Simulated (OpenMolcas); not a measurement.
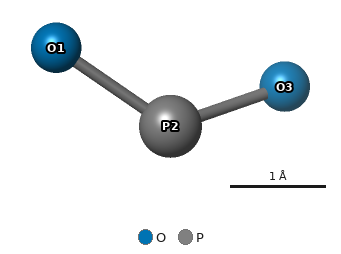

The structure (ball-and-stick view, seen at a tilt; atoms are numbered from 1 in the order of the input). Bond lengths as drawn: O–P 1.46 Å.

**Single-point calculation of PO₂**

- system: PO₂ (phosphorus dioxide), multiplicity 4
- method: PBE0/STO-3G, UKS (OpenMolcas 26.06)

The geometry is that of the parent species in another charge or spin state. The geometry comes from this level: GFN2-xTB.

**The program's output**
```
--- Start Module: gateway ---

                                              &GATEWAY

                       available to each process: 1.9 GB of memory, 1 thread

 Basis Set     1 Label: O.STO-3G
 Basis set is read from library:.
 basistype.tbl is not found

 Basis Set     2 Label: P.STO-3G
 Basis set is read from library:.
 basistype.tbl is not found

 Basis Set     3 Label: O.STO-3G
 Basis set is read from library:.
 basistype.tbl is not found

++    Symmetry information:
      ---------------------

                    Character Table for C1

                             E
                    a        1  x, y, xy, Rz, z, xz, Ry, yz, Rx, I
--

++    Basis set information:
      ----------------------

      Basis set label: O.STO-3G.........

      Electronic valence basis set:
      ------------------
      Associated Effective Charge   8.000000 au
      Associated Actual Charge      8.000000 au
      Nuclear Model: Point charge

      Shell  nPrim  nBasis  Cartesian Spherical Contaminant
         s       6       2        X
         p       3       1        X

      Basis set label: P.STO-3G.........

      Electronic valence basis set:
      ------------------
      Associated Effective Charge  15.000000 au
      Associated Actual Charge     15.000000 au
      Nuclear Model: Point charge

      Shell  nPrim  nBasis  Cartesian Spherical Contaminant
         s       9       3        X
         p       6       2        X

      Basis set label: O.STO-3G.........

      Electronic valence basis set:
      ------------------
      Associated Effective Charge   8.000000 au
      Associated Actual Charge      8.000000 au
      Nuclear Model: Point charge

      Shell  nPrim  nBasis  Cartesian Spherical Contaminant
         s       6       2        X
         p       3       1        X
--

++    Molecular structure info:
      -------------------------

                    ************************************************
                    **** Cartesian Coordinates / bohr, angstrom ****
                    ************************************************

     Center  Label                x              y              z                     x              y              z
        1      O1               0.626841       2.317390       0.600309              0.331710       1.226310       0.317670
        2      P2              -0.763336       0.145566      -0.400868             -0.403940       0.077030      -0.212130
        3      O3               0.136495      -2.462956      -0.199442              0.072230      -1.303340      -0.105540

                    ***************************************
                    *    InterNuclear Distances / bohr    *
                    ***************************************

               1 O1            2 P2            3 O3
    1 O1       0.000000
    2 P2       2.766183        0.000000
    3 O3       4.871524        2.766704        0.000000

                    *******************************************
                    *    InterNuclear Distances / angstrom    *
                    *******************************************

               1 O1            2 P2            3 O3
    1 O1       0.000000
    2 P2       1.463801        0.000000
    3 O3       2.577899        1.464077        0.000000

                    **************************************
                    *    Valence Bond Angles / degree    *
                    **************************************
                          Atom centers                 Phi
                      1 O1       2 P2       3 O3       123.40
--

            Nuclear Potential Energy             99.89155785 au

--- Stop Module: gateway /rc=_RC_ALL_IS_WELL_ ---

--- Start Module: seward ---

                                              &SEWARD

                       available to each process: 1.9 GB of memory, 1 thread

               SEWARD will generate:
                  Multipole Moment integrals up to order  2
                  Kinetic Energy integrals
                  Nuclear Attraction integrals (point charge)
                  One-Electron Hamiltonian integrals
                  Velocity integrals
                  Orbital angular momentum around ( -0.1816   0.0346  -0.0954 )
                  Velocity quadrupole around ( -0.1816   0.0346  -0.0954 )
                  Two-Electron Repulsion integrals

                   Integrals are discarded if absolute value <: 1.00E-14
                   Integral cutoff threshold is set to       <: 1.00E-16

            Nuclear Potential Energy             99.89155785 au

      Basis set specifications :
      Symmetry species         a
      Basis functions           19

--- Stop Module: seward /rc=_RC_ALL_IS_WELL_ ---

--- Start Module: scf ---

                                                &SCF

                       available to each process: 1.9 GB of memory, 1 thread

++    Input section:
      --------------

      Header of the integral files:

      Cartesian coordinates in angstrom:
      -----------------------------------------------------
      No.  Label        X            Y            Z
      -----------------------------------------------------
       1   O1         0.33171000   1.22631000   0.31767000
       2   P2        -0.40394000   0.07703000  -0.21213000
       3   O3         0.07223000  -1.30334000  -0.10554000
      -----------------------------------------------------
      Nuclear repulsion energy =   99.89155785
--

++    Orbital specifications:
      -----------------------

      Symmetry species               1
                                     a
      Frozen orbitals                0
      Start temperature = 0.500
      End temperature   = 0.010
      Temperature Factor= 0.460
      Deleted orbitals               0
      Total number of orbitals      19
      Number of basis functions     19
--

      Molecular charge                           0.000

      Numerical integration parameters
      --------------------------------
      Radial quadrature type:                         MHL
      Size of radial grid:                            99
      Lebedev angular grid:                           41
      Angular grid pruned with the crowding factor:  1.00E+10
                                 and fading factor:  1.00E+01
      Screening threshold for integral computation:   1.00E-11
      Radial quadrature accuracy:                     1.00E-25
      Maximum batch size:                             128
      AO values are stored on disk
      The same grid will be used for all iterations.

      DFT functional specifications
      -----------------------------
      Using Libxc version: 6.2.2
      Please cite the following reference:
      S. Lehtola, C. Steigemann, M. J.T. Oliveira, and M. A.L. Marques.,  SoftwareX 7, 1–5 (2018) doi:10.1016/j.softx.2017.11.002

      * PBEH (PBE0)

++    Optimization specifications:
      ----------------------------

      SCF Algorithm: Conventional USCF
      D(i)-D(i-1) density differences are used
      Number of density matrices in core                 5
      Maximum number of NDDO SCF iterations            400
      Maximum number of HF SCF iterations              400
      Threshold for SCF energy change             1.00E-10
      Threshold for density matrix                1.00E-07
      Threshold for Fock matrix                   1.00E-07
      Threshold for linear dependence             1.00E-09
      Threshold at which DIIS is turned on        1.50E-01
      Maximum depth in the DIIS procedure                5
      Maximum depth in the BFGS Hessian update          30
      Threshold at which QNR/C2DIIS is turned on  7.50E-02
      Threshold for Norm(delta) (QNR/C2DIIS)      1.00E-05
      All orbitals punched on: UHFORB
--

      Input vectors read from INPORB
      Orbital file label: *Guess orbitals

++ Convergence information
                               UHF PBE0       iterations: Energy and convergence statistics

Iter     Tot. PBE0       One-elec.       Two-elec.     Energy      Max Dij or  Max Fij      DNorm      TNorm      AccCon     Time
         Energy          Energy          Energy        Change      Delta Norm                                                in Sec.
   1  -483.155597415  -904.155952738   321.108797474   0.00E+00    7.81E-02*   1.30E+00*    9.66E+00   9.59E+01   None         0.
   2  -484.359451443  -904.313752757   320.062743466  -1.20E+00*   1.47E-01*   6.89E-02*    3.21E+00   9.56E+01   EDIIS        0.
   3  -484.962116071  -903.994704733   319.141030814  -6.03E-01*   9.83E-02*   4.62E-02*    2.32E+00   9.56E+01   EDIIS        0.
   4  -485.224320857  -903.777783288   318.661904583  -2.62E-01*   2.00E-01*   5.12E-02*    1.53E+00   9.54E+01   EDIIS        0.
   5  -485.279946200  -903.839989084   318.668485036  -5.56E-02*   2.82E-01*   8.00E-02*    7.48E-01   9.55E+01   EDIIS        0.
   6  -485.289048024  -903.745721466   318.565115594  -9.10E-03*   1.30E-01*   4.89E-02*    9.74E-01   9.54E+01   EDIIS        0.
   7  -485.326593964  -903.834463389   318.616311577  -3.75E-02*   1.95E-01*   4.18E-02*    8.54E-01   9.55E+01   EDIIS        0.
   8  -485.319777293  -903.795764117   318.584428976   6.82E-03*   8.97E-02*   2.45E-02*    5.25E-01   9.54E+01   EDIIS        0.

       Fermi aufbau procedure completed!
      nOcc(alpha)=   17
      nOcc(beta) =   14

   9  -485.331145894  -903.810983374   318.588279631  -1.14E-02*   6.10E-02*   1.24E-02*    1.81E-01   9.55E+01   c2DIIS       0.
  10  -485.330140171  -903.830452147   318.608754128   1.01E-03*   2.70E-01*   1.77E-02*    1.96E-01   9.55E+01   QNRc2DIIS    0.
  11  -485.322853675  -903.809230247   318.594818725   7.29E-03*   1.94E-01*   4.87E-02*    4.02E-01   9.55E+01   QNRc2DIIS    0.
  12  -485.331684432  -903.815479463   318.592237183  -8.83E-03*   2.55E-02*   4.99E-03*    2.85E-01   9.55E+01   QNRc2DIIS    0.
  13  -485.331836333  -903.820828358   318.597434176  -1.52E-04*   2.65E-03*   5.36E-04*    4.02E-02   9.55E+01   QNRc2DIIS    0.
  14  -485.331837892  -903.820661028   318.597265288  -1.56E-06*   3.70E-03*   1.72E-04*    4.53E-03   9.55E+01   QNRc2DIIS    0.
  15  -485.331838493  -903.820704513   318.597308172  -6.01E-07*   2.07E-03*   5.58E-05*    5.81E-03   9.55E+01   QNRc2DIIS    0.
  16  -485.331838575  -903.820704499   318.597308076  -8.18E-08*   1.43E-04*   1.04E-05*    3.14E-03   9.55E+01   QNRc2DIIS    0.
  17  -485.331838577  -903.820706358   318.597309933  -1.82E-09*   2.42E-05*   1.58E-06*    2.44E-04   9.55E+01   QNRc2DIIS    0.
  18  -485.331838577  -903.820707169   318.597310744  -4.05E-11    5.45E-06    3.45E-07*    4.25E-05   9.55E+01   QNRc2DIIS    0.
  19  -485.331838577  -903.820707806   318.597311381  -2.61E-12    7.95E-07    5.07E-08     9.54E-06   9.55E+01   QNRc2DIIS    0.

       Convergence after  19 Iterations
--

 *****************************************************************************************************************************
 *                                             SCF/KS-DFT Program, Final results                                             *
 *                                                       Final Results                                                       *
 *****************************************************************************************************************************

::    Total KS-DFT energy                            -485.3318385768
      One-electron energy                            -903.8207078064
      Two-electron energy                             318.5973113814
      Nuclear repulsion energy                         99.8915578481
      Kinetic energy (interpolated)                   480.1586118987
      Virial theorem                                    1.0107739954
      Total spin, S(S+1)                                3.7543543796
      Total spin, S                                     1.5010882988
      Max non-diagonal density matrix element           0.0000004891
      Max non-diagonal Fock matrix element              0.0000000197

      All orbitals with orbital energies smaller than  E(LUMO)+0.5 are printed

++    Molecular orbitals:
      -------------------

      Title: UKS-DFT orbitals (alpha)

      Molecular orbitals for symmetry species 1: a

          Orbital            1         2         3         4         5         6         7         8         9        10
          Energy          -76.2485  -18.9576  -18.9575   -6.3718   -4.4726   -4.4655   -4.4592   -1.0582   -1.0056   -0.4752
          Occ. No.          1.0000    1.0000    1.0000    1.0000    1.0000    1.0000    1.0000    1.0000    1.0000    1.0000

          Orbital           11        12        13        14        15        16        17        18        19
          Energy           -0.3938   -0.3651   -0.3471   -0.3089   -0.2393   -0.1677   -0.0347    0.3152    0.4645
          Occ. No.          1.0000    1.0000    1.0000    1.0000    1.0000    1.0000    1.0000    0.0000    0.0000

--

      All orbitals with orbital energies smaller than  E(LUMO)+0.5 are printed

++    Molecular orbitals:
      -------------------

      Title: UKS-DFT orbitals (beta)

      Molecular orbitals for symmetry species 1: a

          Orbital            1         2         3         4         5         6         7         8         9        10
          Energy          -76.2431  -18.9366  -18.9366   -6.3641   -4.4699   -4.4570   -4.4429   -0.9840   -0.9201   -0.4020
          Occ. No.          1.0000    1.0000    1.0000    1.0000    1.0000    1.0000    1.0000    1.0000    1.0000    1.0000

          Orbital           11        12        13        14        15        16        17        18
          Energy           -0.2951   -0.2887   -0.2514   -0.1875   -0.0455    0.0034    0.1767    0.3570
          Occ. No.          1.0000    1.0000    1.0000    1.0000    0.0000    0.0000    0.0000    0.0000

--

++    Molecular charges:
      ------------------

      Mulliken charges per centre and basis function type
      ---------------------------------------------------

                            O1                      P2                      O3
                     alpha        beta       alpha        beta       alpha        beta
      1s           1.9778      1.9691      2.8434      2.6432      1.9778      1.9691
      2px          0.9403      0.5076      1.6385      1.4052      0.9579      0.5558
      2pz          0.9728      0.3180      1.8824      1.4720      0.9878      0.3589
      2py          0.7898      0.7834      1.2743      1.3239      0.7572      0.6939
      Total        4.6807      3.5780      7.6386      6.8444      4.6808      3.5776
      Total              8.2587                 14.4830                  8.2584

      Charge           -0.2587                  0.5170                 -0.2584

      Total electronic charge=   31.000000

      Total            charge=   -0.000000
--

++    Molecular orbitals:
      -------------------

      Title: Natural orbitals

      Molecular orbitals for symmetry species 1: a

          Orbital            1         2         3         4         5         6         7         8         9        10
          Energy          -76.2458  -18.9438  -18.9454   -6.3677   -4.4711   -4.4607   -4.4511   -0.8569   -0.4361   -0.4336
          Occ. No.          2.0000    2.0000    2.0000    2.0000    2.0000    2.0000    2.0000    2.0000    2.0000    2.0000

          Orbital           11        12        13        14        15        16        17        18        19
          Energy           -0.3164   -0.2619   -0.9159   -0.3842   -0.1772    0.0648   -0.0823    0.4954    0.3358
          Occ. No.          2.0000    2.0000    1.9998    1.9980    1.0000    1.0000    1.0000    0.0020    0.0002

--

++    Molecular properties:
      ---------------------

      Charge (e):
                      =   -0.0000
      Dipole Moment (debye):
      Origin of the operator (angstrom)=   -0.0961    0.0183   -0.0505
                   X= -3.2202E-01               Y=  6.0463E-02               Z= -1.6921E-01           Total=  3.6876E-01
      Quadrupole Moment (debye*angstrom):
      Origin of the operator (angstrom)=   -0.0961    0.0183   -0.0505
                  XX= -1.9058E+01              XY= -3.3876E-01              XZ= -2.9564E-01              YY= -2.2695E+01
                  YZ= -6.4224E-01              ZZ= -1.8819E+01
      In traceless form (debye*angstrom)
                  XX=  1.6989E+00              XY= -5.0814E-01              XZ= -4.4346E-01              YY= -3.7564E+00
                  YZ= -9.6335E-01              ZZ=  2.0576E+00
--

--- Stop Module: scf /rc=_RC_ALL_IS_WELL_ ---
--- Module scf spent 4 seconds ---

.##################.
.# Happy landing! #.
.##################.

    Timing: Wall=5.58 User=4.42 System=1.16
```

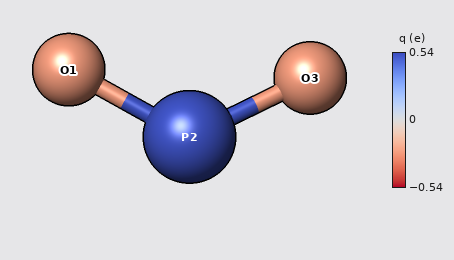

Mulliken charges, as the colour of each atom (ball-and-stick view, seen at a tilt; atoms are numbered from 1 in the order of the input). By element: O −0.26 and P +0.52 e.

This output came from the following input.

**Input file**
```
* O2P Kohn-Sham DFT

&GATEWAY
 BASLIB=$CurrDir
 COORD
 3
 bohr
 O      0.62684105     2.31739004     0.60030930
 P     -0.76333597     0.14556560    -0.40086760
 O      0.13649492    -2.46295565    -0.19944170
 BASIS=STO-3G
 GROUP=NoSym

&SEWARD
 GRIDINPUT
 Grid=UltraFine
 End of Grid

&SCF
 UHF
 SPIN=4
 KSDFT=PBE0
 THRESHOLDS=1e-10 1e-07 1e-07 1e-05
 PRORBITALS=1 1
```

Launched with:
```bash
export MOLCAS_MEM=1860
pymolcas run.input > run.log
```

**Key numbers**

| quantity | value |
| --- | --- |
| outcome | converged |
| total energy | −485.331839 hartree |
| basis functions | 19 |
| ⟨S²⟩ | 3.754 |
| dipole moment | 0.37 debye |
| hardware | 1 thread of Arm Neoverse V1, 24 GiB of memory available, shared host |
| wall time | 6 s |
| peak memory | 0.37 GiB |
